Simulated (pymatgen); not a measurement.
# Simulated neutron powder pattern of LuGa₅Co

LuGa₅Co is tetragonal, space group P4/mmm (No. 123). What is shown is a simulation from the crystal structure: neutrons of 1 Å, from 2° to 50°, kinematic theory, B factors of 0.3 to 0.4 Å². Lines under 0.5 % of the strongest are left out.

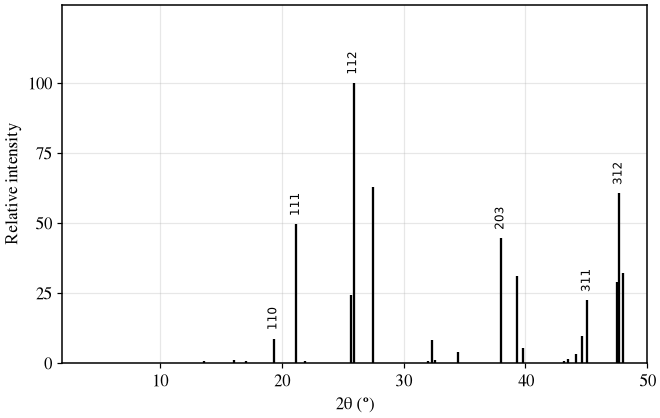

## Exercises

1. What d belongs to the highest line, at 2θ = 25.90°?
2. Where would the line at 27.51° stand with neutrons of 1.54 Å?
3. (200) stands at 27.51° and (003) at 25.68°. What are a and c of this tetragonal cell?

## Answers

1. d = λ / (2 sin θ) = 1.0000 / (2 × sin 12.950°) = 2.231 Å; the planes are (112).
2. The spacing stays at 2.103 Å, so sin θ = 1.54 / (2 × 2.103) = 0.3661 and 2θ = 43.0°.
3. (200) gives a = d√(h² + k²) = 2.103 × 2.000 = 4.21 Å; (003) gives c = 3d = 3 × 2.250 = 6.75 Å.

The run (pymatgen, neutron powder pattern, LuGa5Co) took 1.3 s on 1 thread of Arm Neoverse V2, shared host.
